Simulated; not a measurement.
**H_i (6-fold void) (+1) in a 48-atom cell of CaWO4 (I4_1/a)**

Wanted: the geometry of H_i (6-fold void) at charge +1 in CaWO4 (I4_1/a), and the states that it brings. We take a cell of 48 host atoms with 1 H put in.

Calculated with an electronic-structure code; plane-wave PAW DFT, PBEsol; relaxation and single points of a defect supercell at fixed charge in a uniform background.

## Step 1: The structure

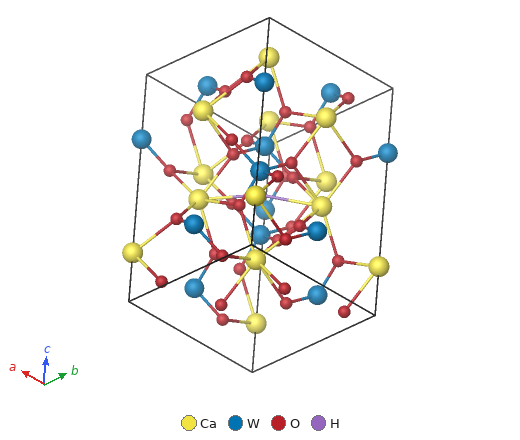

The starting structure, seen from a free direction (calcium yellow, tungsten blue, oxygen red, hydrogen purple). H lies hidden behind other atoms in this view. Some periodic images of atoms are drawn too.

The cell holds 49 atoms: 8 Ca, 8 W, 32 O and 1 H. Its edges and angles: a = 7.386 Å, b = 7.386 Å, c = 11.255 Å, α = 90.0°, β = 90.0°, γ = 90.0°. It derives from CaWO4 (space group I4_1/a). Nearest the centre at fractional (0.250, 0.250, 0.035): H49 at 0.00 Å, O37 at 2.08 Å, O33 at 2.08 Å, O21 at 2.09 Å, O17 at 2.09 Å, O46 at 2.27 Å, O42 at 2.27 Å, W9 at 2.42 Å. The cell carries charge +1.

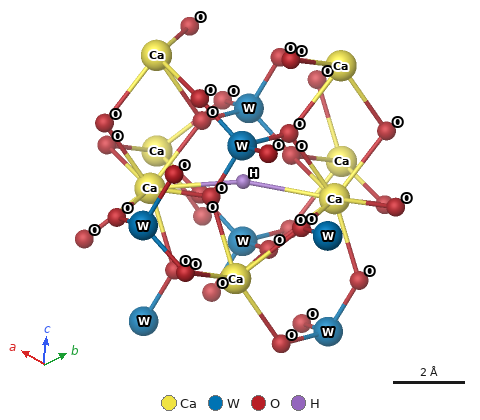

The atoms within 5 Å of the centre.

Known beforehand: the electronic dielectric constant, (3.90, 3.90, 3.98), and the static one, (12.13, 12.13, 10.21), from a response run on this crystal (DFPT, PBEsol) at that run's own cell.

The cell's shortest repeat is 7.4 Å.

## Step 2: Relaxing the atoms, PBEsol

Random displacements of about 0.08 Å break the site symmetry at the start, so that the relaxation can reach a distorted minimum if there is one. Forces are taken at the zone centre alone. The cell holds 1 electron fewer than the neutral one, with a uniform background that keeps it neutral on the whole.

The input, qp1.relax_smeared/input.yaml:

```yaml
crystal:
  lattice:
    - [5.22304128, 5.22304128, 0.0]
    - [-5.22304128, 5.22304128, 0.0]
    - [0.0, 0.0, 11.25480053]
  atoms:
    - { symbol: Ca, position: [0.25, 0.25, 0.75] }
    - { symbol: Ca, position: [0.25, 0.75, 0.25] }
    - { symbol: Ca, position: [0.75, 0.25, 0.25] }
    - { symbol: Ca, position: [0.75, 0.75, 0.75] }
    - { symbol: Ca, position: [0.0, 0.0, 0.5] }
    - { symbol: Ca, position: [0.0, 0.5, 0.0] }
    - { symbol: Ca, position: [0.5, 0.0, 0.0] }
    - { symbol: Ca, position: [0.5, 0.5, 0.5] }
    - { symbol: W, position: [0.25, 0.25, 0.25] }
    - { symbol: W, position: [0.25, 0.75, 0.75] }
    - { symbol: W, position: [0.75, 0.25, 0.75] }
    - { symbol: W, position: [0.75, 0.75, 0.25] }
    - { symbol: W, position: [0.0, 0.0, 0.0] }
    - { symbol: W, position: [0.0, 0.5, 0.5] }
    - { symbol: W, position: [0.5, 0.0, 0.5] }
    - { symbol: W, position: [0.5, 0.5, 0.0] }
    - { symbol: O, position: [0.0429821, 0.19870503, 0.91302743] }
    - { symbol: O, position: [0.0429821, 0.69870503, 0.41302743] }
    - { symbol: O, position: [0.5429821, 0.19870503, 0.41302743] }
    - { symbol: O, position: [0.5429821, 0.69870503, 0.91302743] }
    - { symbol: O, position: [0.4570179, 0.30129497, 0.91302743] }
    - { symbol: O, position: [0.4570179, 0.80129497, 0.41302743] }
    - { symbol: O, position: [0.9570179, 0.30129497, 0.41302743] }
    - { symbol: O, position: [0.9570179, 0.80129497, 0.91302743] }
    - { symbol: O, position: [0.2070179, 0.05129497, 0.33697257] }
    - { symbol: O, position: [0.2070179, 0.55129497, 0.83697257] }
    - { symbol: O, position: [0.7070179, 0.05129497, 0.83697257] }
    - { symbol: O, position: [0.7070179, 0.55129497, 0.33697257] }
    - { symbol: O, position: [0.2929821, 0.44870503, 0.33697257] }
    - { symbol: O, position: [0.2929821, 0.94870503, 0.83697257] }
    - { symbol: O, position: [0.7929821, 0.44870503, 0.83697257] }
    - { symbol: O, position: [0.7929821, 0.94870503, 0.33697257] }
    - { symbol: O, position: [0.05129497, 0.2929821, 0.16302743] }
    - { symbol: O, position: [0.05129497, 0.7929821, 0.66302743] }
    - { symbol: O, position: [0.55129497, 0.2929821, 0.66302743] }
    - { symbol: O, position: [0.55129497, 0.7929821, 0.16302743] }
    - { symbol: O, position: [0.44870503, 0.2070179, 0.16302743] }
    - { symbol: O, position: [0.44870503, 0.7070179, 0.66302743] }
    - { symbol: O, position: [0.94870503, 0.2070179, 0.66302743] }
    - { symbol: O, position: [0.94870503, 0.7070179, 0.16302743] }
    - { symbol: O, position: [0.19870503, 0.4570179, 0.58697257] }
    - { symbol: O, position: [0.19870503, 0.9570179, 0.08697257] }
    - { symbol: O, position: [0.69870503, 0.4570179, 0.08697257] }
    - { symbol: O, position: [0.69870503, 0.9570179, 0.58697257] }
    - { symbol: O, position: [0.30129497, 0.0429821, 0.58697257] }
    - { symbol: O, position: [0.30129497, 0.5429821, 0.08697257] }
    - { symbol: O, position: [0.80129497, 0.0429821, 0.08697257] }
    - { symbol: O, position: [0.80129497, 0.5429821, 0.58697257] }
  supercell: [1, 1, 1]
  defects: [{ interstitial: { symbol: H, position: [0.25, 0.25, 0.035065] } }]
total_charge: 1
basis:
  ecutwfc: 420
  xc_grid: 2
hamiltonian:
  xc: pbesol
kpoints:
  mp_grid: { grid: [1, 1, 1] }
scf:
  occupations: { method: fermi_dirac, width: 0.01 }
  max_iter: 100
output:
  forces: true
  charged_corrections: { epsilon: [3.9, 3.9, 3.98], static_epsilon: [12.13, 12.13, 10.21] }
relax:
  f_tol: 0.01
  max_steps: 80
  random_displacement: { amplitude: 0.08, seed: 7 }
checkpoint:
  write: "../qp1.relax_smeared.run"
  compress: false
  write_wavefunctions: true
  write_every: 100000
```

On the command line:

```
dft run input.yaml --threads 4 --pin off --max-ram 7536MiB --backend cpu --events-out ev --progress --plain --runs-dir out
```

Numbers of over 12 decimals in the logs are rounded to 6 here.

The program printed:

```text
[... repeated set-up lines and file paths are left out, and long positions are rounded to six places ...]
Engine: dft, x86_64-unknown-linux-gnu
Pseudopotentials: kind: paw
Pseudopotential: Ca, paw, valence charge 10, recommended cutoff 420 eV (normal), Ca.paw
Pseudopotential: W, paw, valence charge 14, recommended cutoff 420 eV (normal), W.paw
Pseudopotential: O, paw, valence charge 6, recommended cutoff 420 eV (normal), O.paw
Pseudopotential: H, paw, valence charge 1, recommended cutoff 420 eV (normal), H.paw
Functional definition: PBEsol
  exchange = pbesol_x
  correlation = pbesol_c
Crystal: 49 atoms, lattice volume = 614.066 Å³
Basis set: ecut = 420 eV, 12061 PW (Γ), exchange–correlation on 100×100×160 points (8 copies of the dense FFT grid, shifted against one another)
Bands: 241, of which v1, the nominal top of the filled ones, is band 192 counted from 1 (191 counted from 0)
Symmetry: 1 space group operations
k-points: 1
Non-local potential: Ca, projectors of the file, l = 0: 3, l = 1: 2, l = 2: 2
Non-local potential: W, projectors of the file, l = 0: 3, l = 1: 2, l = 2: 2, l = 3: 1
Non-local potential: O, projectors of the file, l = 0: 2, l = 1: 2, l = 2: 1
Non-local potential: H, projectors of the file, l = 0: 2, l = 1: 1
PAW form: soft (Blöchl's): semilocal exchange-correlation on the pseudo side does not see the compensation charge
PAW frozen core: Ca, regenerated for the run's functional, and the local potential with it (the file was generated under x = pbe(κ = 0.804, μ = 0.219515), c = pbe(β = 0.066725))
PAW frozen core: W, regenerated for the run's functional, and the local potential with it (the file was generated under x = pbe(κ = 0.804, μ = 0.219515), c = pbe(β = 0.066725))
PAW frozen core: O, regenerated for the run's functional, and the local potential with it (the file was generated under x = pbe(κ = 0.804, μ = 0.219515), c = pbe(β = 0.066725))
PAW one-centre angular grid: Ca, 110 points (default); XC on 64 Gauss nodes
PAW one-centre angular grid: W, 590 points (default); XC on 64 Gauss nodes
PAW one-centre angular grid: O, 110 points (default); XC on 64 Gauss nodes
PAW one-centre angular grid: H, 110 points (default); XC on 64 Gauss nodes
Initial density: superposition of atomic densities (neutral atoms scaled as one to the charged cell's electrons: chi_scale 0, normalization atom), corrected by the library's trained network
Initial wavefunctions: pseudopotential atomic-orbital guess
Functional: x = pbesol(κ = 0.804, μ = 0.123457), c = pbesol(β = 0.046)
SCF iter   1: F=—  HF=-114416.102721 eV  |F-HF|=—  |Δ(HF+E_count)|=         —  Δρ=1.76e-2  dr2=3.00e0  ethr=1.77e-3  ⟨swp⟩=7.0  Hψ=962  notcnv=0  defer=20
preconditioner: auto → Resta (q_TF=auto, 2.523 Å⁻¹)  ε∞=4.6  [insulator: Δε(μ)=2.015 eV  Ē_g=13.748 eV  σ=0.010 eV  W_gap=1.00  n_scr=152 (ndim 8)  ℏωp=26.1 eV  f_vac=0.036  D(μ)=0.00/eV (n_scr^D=0)  ε∞_Penn≈4.6]
SCF iter   2: F=—  HF=-114415.454783 eV  |F-HF|=—  |Δ(HF+E_count)|=   6.48e-1  Δρ=7.31e-3  dr2=5.26e-1  ethr=7.82e-4  ⟨swp⟩=3.0  Hψ=379  notcnv=0  defer=45
SCF iter   3: F=—  HF=-114415.345986 eV  |F-HF|=—  |Δ(HF+E_count)|=   1.09e-1  Δρ=3.29e-3  dr2=9.72e-2  ethr=1.37e-4  ⟨swp⟩=3.0  Hψ=300  notcnv=0  defer=45
SCF iter   4: F=—  HF=-114415.321386 eV  |F-HF|=—  |Δ(HF+E_count)|=   2.46e-2  Δρ=1.21e-3  dr2=8.22e-3  ethr=2.53e-5  ⟨swp⟩=4.0  Hψ=389  notcnv=0  defer=42
SCF iter   5: F=—  HF=-114415.320703 eV  |F-HF|=—  |Δ(HF+E_count)|=   6.84e-4  Δρ=9.03e-4  dr2=5.42e-3  ethr=2.14e-6  ⟨swp⟩=2.0  Hψ=334  notcnv=0  defer=42
SCF iter   6: F=—  HF=-114415.319741 eV  |F-HF|=—  |Δ(HF+E_count)|=   9.62e-4  Δρ=1.98e-4  dr2=3.11e-4  ethr=1.41e-6  ⟨swp⟩=2.0  Hψ=334  notcnv=0  defer=42
SCF iter   7: F=—  HF=-114415.317817 eV  |F-HF|=—  |Δ(HF+E_count)|=   1.92e-3  Δρ=1.32e-4  dr2=1.11e-4  ethr=8.11e-8  ⟨swp⟩=2.0  Hψ=353  notcnv=0  defer=42
SCF iter   8: F=—  HF=-114415.317806 eV  |F-HF|=—  |Δ(HF+E_count)|=   1.04e-5  Δρ=4.42e-5  dr2=1.58e-5  ethr=2.89e-8  ⟨swp⟩=2.0  Hψ=306  notcnv=0  defer=42
SCF iter   9: F=-114415.317807 eV  HF=-114415.317807 eV  |F-HF|=1.60e-7  |Δ(HF+E_count)|=   4.17e-7  Δρ=1.59e-5  dr2=1.48e-6  ethr=6.51e-10  ⟨swp⟩=3.0  Hψ=733  notcnv=0
SCF 1 converged in 9 iterations: F = -114415.317807 eV  dr2 = 1.48e-6
  greatest PAW one-centre occupation: 1.000 electrons in one spin orbital (limit 2), on the W atom at site 15 (counted from 0), in its partial waves of l = 0
relax step   1: F+E_penalty+E_count = -114415.31780651 eV  Δ(F+E_penalty+E_count) = +0.000e0 eV  max|allowed force component| = 6.263e0 eV/Å  Δτ_max = 0.0000 Å  (9 SCF iters, dr2 threshold 2.50e-6 eV, accepted)
[... the SCF cycles and remarks between the steps are left out from here to the last step ...]
relax step   2: F+E_penalty+E_count = -114418.44969468 eV  Δ(F+E_penalty+E_count) = -3.132e0 eV  max|allowed force component| = 1.159e0 eV/Å  Δτ_max = 0.1983 Å  (8 SCF iters, dr2 threshold 1.00e-4 eV, accepted)
relax step   3: F+E_penalty+E_count = -114419.18153535 eV  Δ(F+E_penalty+E_count) = -7.318e-1 eV  max|allowed force component| = 1.622e0 eV/Å  Δτ_max = 0.1992 Å  (7 SCF iters, dr2 threshold 8.39e-5 eV, accepted)
relax step   4: F+E_penalty+E_count = -114419.95881700 eV  Δ(F+E_penalty+E_count) = -7.773e-1 eV  max|allowed force component| = 2.365e0 eV/Å  Δτ_max = 0.1958 Å  (6 SCF iters, dr2 threshold 1.00e-4 eV, accepted)
relax step   5: F+E_penalty+E_count = -114420.66138681 eV  Δ(F+E_penalty+E_count) = -7.026e-1 eV  max|allowed force component| = 1.325e0 eV/Å  Δτ_max = 0.1951 Å  (6 SCF iters, dr2 threshold 1.00e-4 eV, accepted)
relax step   6: F+E_penalty+E_count = -114420.93160673 eV  Δ(F+E_penalty+E_count) = -2.702e-1 eV  max|allowed force component| = 2.357e0 eV/Å  Δτ_max = 0.1949 Å  (6 SCF iters, dr2 threshold 1.00e-4 eV, accepted)
relax step   7: F+E_penalty+E_count = -114421.03649152 eV  Δ(F+E_penalty+E_count) = -1.049e-1 eV  max|allowed force component| = 1.585e0 eV/Å  Δτ_max = 0.1792 Å  (6 SCF iters, dr2 threshold 1.00e-4 eV, accepted)
relax step   8: F+E_penalty+E_count = -114421.12499411 eV  Δ(F+E_penalty+E_count) = -8.850e-2 eV  max|allowed force component| = 5.492e-1 eV/Å  Δτ_max = 0.2000 Å  (6 SCF iters, dr2 threshold 1.00e-4 eV, accepted)
relax step   9: F+E_penalty+E_count = -114421.16130140 eV  Δ(F+E_penalty+E_count) = -3.631e-2 eV  max|allowed force component| = 1.609e-1 eV/Å  Δτ_max = 0.0579 Å  (6 SCF iters, dr2 threshold 3.62e-5 eV, accepted)
relax step  10: F+E_penalty+E_count = -114421.16847295 eV  Δ(F+E_penalty+E_count) = -7.172e-3 eV  max|allowed force component| = 1.682e-1 eV/Å  Δτ_max = 0.0725 Å  (7 SCF iters, dr2 threshold 2.22e-6 eV, accepted)
relax step  11: F+E_penalty+E_count = -114421.17326578 eV  Δ(F+E_penalty+E_count) = -4.793e-3 eV  max|allowed force component| = 5.016e-2 eV/Å  Δτ_max = 0.0128 Å  (6 SCF iters, dr2 threshold 2.43e-6 eV, accepted)
relax step  12: F+E_penalty+E_count = -114421.17257573 eV  Δ(F+E_penalty+E_count) = +6.901e-4 eV  max|allowed force component| = 7.616e-2 eV/Å  Δτ_max = 0.0482 Å  (8 SCF iters, dr2 threshold 2.24e-7 eV, rejected (line search))
relax step  13: F+E_penalty+E_count = -114421.17551206 eV  Δ(F+E_penalty+E_count) = -2.246e-3 eV  max|allowed force component| = 1.627e-2 eV/Å  Δτ_max = 0.0238 Å  (8 SCF iters, accepted)
relax step  14: F+E_penalty+E_count = -114421.17570421 eV  Δ(F+E_penalty+E_count) = -1.922e-4 eV  max|allowed force component| = 3.743e-2 eV/Å  Δτ_max = 0.0110 Å  (7 SCF iters, accepted)
relax step  15: F+E_penalty+E_count = -114421.17576667 eV  Δ(F+E_penalty+E_count) = -6.246e-5 eV  max|allowed force component| = 4.185e-2 eV/Å  Δτ_max = 0.0031 Å  (6 SCF iters, dr2 threshold 1.47e-7 eV, accepted)
relax step  16: F+E_penalty+E_count = -114421.17584465 eV  Δ(F+E_penalty+E_count) = -7.797e-5 eV  max|allowed force component| = 1.304e-2 eV/Å  Δτ_max = 0.0022 Å  (4 SCF iters, dr2 threshold 1.75e-6 eV, accepted)
SCF iter   1: F=—  HF=-114421.178022 eV  |F-HF|=—  |Δ(HF+E_count)|=         —  Δρ=8.80e-5  dr2=3.23e-5  ethr=5.70e-8  ⟨swp⟩=4.0  Hψ=555  notcnv=0  defer=40
SCF iter   2: F=—  HF=-114421.175860 eV  |F-HF|=—  |Δ(HF+E_count)|=   2.16e-3  Δρ=4.57e-5  dr2=7.72e-6  ethr=8.42e-9  ⟨swp⟩=2.0  Hψ=397  notcnv=0  defer=40
SCF iter   3: F=—  HF=-114421.175859 eV  |F-HF|=—  |Δ(HF+E_count)|=   1.19e-6  Δρ=2.27e-5  dr2=2.71e-6  ethr=2.01e-9  ⟨swp⟩=2.0  Hψ=353  notcnv=0  defer=40
SCF iter   4: F=—  HF=-114421.175859 eV  |F-HF|=—  |Δ(HF+E_count)|=   4.66e-7  Δρ=4.68e-6  dr2=1.54e-7  ethr=7.06e-10  ⟨swp⟩=2.0  Hψ=316  notcnv=0  defer=40
SCF iter   5: F=-114421.175859 eV  HF=-114421.175859 eV  |F-HF|=1.88e-8  |Δ(HF+E_count)|=  7.71e-10  Δρ=2.74e-6  dr2=3.99e-8  ethr=2.60e-11  ⟨swp⟩=5.0  Hψ=799  notcnv=0
SCF 17 converged in 5 iterations: F = -114421.175859 eV  dr2 = 3.99e-8
relax step  17: F+E_penalty+E_count = -114421.17585880 eV  Δ(F+E_penalty+E_count) = -1.416e-5 eV  max|allowed force component| = 6.679e-3 eV/Å  Δτ_max = 0.0009 Å  (5 SCF iters, accepted)
NSCF: frozen V_eff on 1 k-points
the band table was solved once a step of the walk had ended and its energy, with any forces and stress, was formed, with the checks that follow a solve (972 applications of the Hamiltonian). They found nothing against the state; [...]
SCF converged after 5 iterations
Free energy (F): -114421.175859 eV
Harris-Foulkes:  -114421.175859 eV  (|F-HF|=1.88e-8)
Internal energy: -114421.175859 eV  (E = F + TS)
E sigma→0 (E₀):  -114421.175859 eV
Fermi energy:    9.164214 eV
--- Per-component energies (eV) ---
  E_band       = -3124.288713
  E_kinetic    = 11392.927861
  E_local      = -25258.420467  (includes V_loc(G=0)·N_el)
  E_nonlocal   = 2077.909729
  E_hartree    = 8788.267253
  E_xc         = -5527.416347
  E_vxc        = -6245.367730  (∫ρ·V_xc dr)
  E_paw        = -79051.397172  (= ΣΔE_a)
  E_vpaw       = -2667.948129  (= ΣTr[D̂ρ^β])
  E_aug_tail   = 0.076657  (compensation charges beyond the density's cutoff)
  E_ewald      = -26846.977278
  E_core_change = 3.853905  (= ΣΔE_core)
  E_smearing   = -0.000000  (= −TS)
  E_closure    = 0.000000  (closes the sum)
  E_deformation_potential = 17.190615  (in the stress; not in F)
  Σ components = -114421.175859   (vs F -114421.175859, Δ=0.00e0)
--- Forces (eV/Å), atoms counted from 1 ---
  atom   1  Ca    -0.00064109     0.00030324    -0.00010084
  atom   2  Ca    -0.00015380    -0.00002673     0.00083166
  [... 3 atoms left out ...]
  atom   6  Ca    -0.00031212    -0.00012283    -0.00103878
  [... 2 atoms left out ...]
  atom   9  W     -0.00271475     0.00095162     0.00249904
  [... 6 atoms left out ...]
  atom  16  W      0.00127649     0.00492848    -0.00393810
  atom  17  O      0.00005186    -0.00084120     0.00103222
  [... 3 atoms left out ...]
  atom  21  O     -0.00032872     0.00052449     0.00153375
  [... 11 atoms left out ...]
  atom  33  O      0.00201259     0.00055676     0.00123989
  [... 3 atoms left out ...]
  atom  37  O     -0.00104984    -0.00022898    -0.00667873
  [... 4 atoms left out ...]
  atom  42  O      0.00109012     0.00183609     0.00100393
  [... 3 atoms left out ...]
  atom  46  O     -0.00299740    -0.00201806     0.00185761
  [... 2 atoms left out ...]
  atom  49  H      0.00044549     0.00062646     0.00332081
  max |Σ_I F_I| component: 4.62e-5 eV/Å
--- Charged-cell corrections in eV (Makov–Payne, q = +1.000 e, ε = [12.130, 12.130, 10.210]) ---
  F (periodic)     = -114421.175859  (uncorrected; the corrections below are reported, never added to it)
  E_corr1          = +0.189262  (monopole, q²α_M/2ε̄L, of the cell on which ε is isotropic)
  F Makov-Payne    = -114420.986597  (F + E_corr1; no measured alignment; for a localised charge, not one spread in a band: unchecked)
  no potential alignment in this run, which stands beside a crystal: run the host's input off dft write-host-input, and read the two finished runs by dft place-levels (neither reads a slab, a wire or a sheet, whose cell leaves a vacuum)
--- Band table (eV) ---
  k-point 0: bands = ["-66.5948", "-66.1843", "-66.1229", "-66.0250", [... 233 left out ...] "15.1948", "15.2288", "15.2770", "15.3002"]
--- Relaxed structure (17 steps of the walk, 16 accepted, 0 SCFs on fresh bases) ---
  F+E_penalty+E_count = -114421.17585880 eV   max|allowed force component| = 6.679e-3 eV/Å
  atoms:
    - { symbol: Ca, position: [0.247559, 0.243662, 0.749744] }
    - { symbol: Ca, position: [0.249310, 0.756095, 0.247030] }
    [... 3 atoms left out ...]
    - { symbol: Ca, position: [-0.005314, 0.502457, -0.004884] }
    [... 2 atoms left out ...]
    - { symbol: W, position: [0.217781, 0.257428, 0.269831] }
    [... 6 atoms left out ...]
    - { symbol: W, position: [0.495062, 0.503192, -0.006864] }
    - { symbol: O, position: [0.039657, 0.198335, 0.909843] }
    [... 3 atoms left out ...]
    - { symbol: O, position: [0.437757, 0.281907, 0.934485] }
    [... 11 atoms left out ...]
    - { symbol: O, position: [0.044657, 0.302027, 0.166186] }
    [... 3 atoms left out ...]
    - { symbol: O, position: [0.420336, 0.205743, 0.169762] }
    [... 4 atoms left out ...]
    - { symbol: O, position: [0.193115, 0.956688, 0.081475] }
    [... 3 atoms left out ...]
    - { symbol: O, position: [0.303752, 0.554481, 0.083178] }
    [... 2 atoms left out ...]
    - { symbol: H, position: [0.388249, 0.235484, 0.085404] }
```

Elapsed: 34 s, on 4 threads of Intel Xeon Platinum 8488C (Sapphire Rapids), shared host; peak memory 0.88 GiB; 2 min of CPU time.

Step by step:

```tsv
step	energy less that of the first step (eV)	largest force component (eV/Å)
1	0.0000	6.2632
2	-3.1319	1.1588
3	-3.8637	1.6219
4	-4.6410	2.3647
5	-5.3436	1.3253
6	-5.6138	2.3569
7	-5.7187	1.5854
8	-5.8072	0.5492
9	-5.8435	0.1609
10	-5.8507	0.1682
11	-5.8555	0.0502
12	-5.8548	0.0762
13	-5.8577	0.0163
14	-5.8579	0.0374
15	-5.8580	0.0418
16	-5.8580	0.0130
17	-5.8581	0.0067
```

Relaxation step 12 was tried and not accepted.

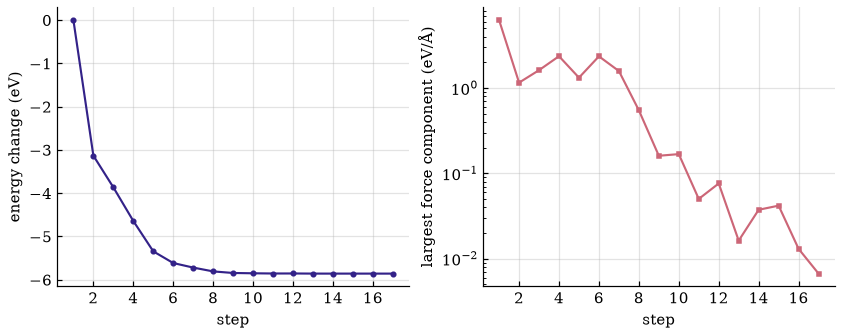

Energy and largest force along the relaxation.

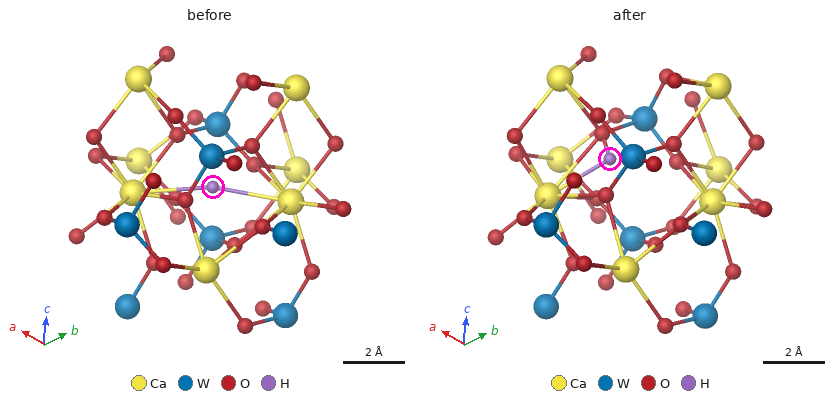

Before and after: the atoms that start within 5 Å of the centre. H49, which moves most, is ringed if it is among them.

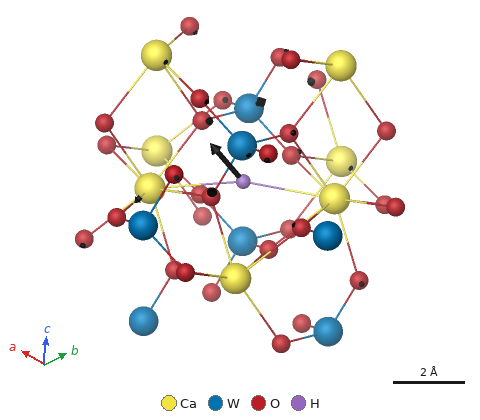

Displacements in the relaxation from the typed sites near the centre, exaggerated, the mean shift taken out; the longest in the cell stands for 1.18 Å.

The atoms that moved most (Å, from the sites as typed, ahead of the random displacement, the mean shift of all atoms taken out):

```tsv
atom	dx	dy	dz	length
H49	0.791	0.657	0.571	1.177
W9	-0.214	-0.119	0.228	0.334
O21	-0.006	-0.191	0.246	0.312
O23	0.112	0.141	-0.143	0.230
O37	-0.148	-0.144	0.080	0.222
Ca7	0.150	-0.085	-0.132	0.217
O29	-0.080	0.061	0.051	0.113
O25	-0.025	-0.089	0.059	0.110
```

The largest force component ends at 0.0067 eV/Å, within the tolerance of 0.01 eV/Å. The energy fell by 5.86 eV, counted from the randomly displaced start.

Neighbours of H49 at the end:

```tsv
atom	distance (Å)
O37	1.003
O21	1.771
W16	2.369
Ca7	2.374
W9	2.433
O46	2.438
O42	2.514
O43	2.739
O33	2.740
```

Among the atoms that came to bonding distance: O37–H49 1.00 Å (from 2.08).

(Part 1 of 2 ends here.)

[Logs are printed without paths, hosts, clocks, repeated set-up lines and the standing remarks that a program may print on its own settings, such as how far it seeks lower states.]

[Hosts, paths, dates, database ids (printed as entryN), source tags and the programs' standing remarks are cut or masked in the printed files.]

[A defect's name tells the site on which it was built; relaxed atoms can leave that site.]

[For some hosts the program warned that the k-mesh of the response run may be too coarse for force constants and the static dielectric constant; such warnings are not shown here.]
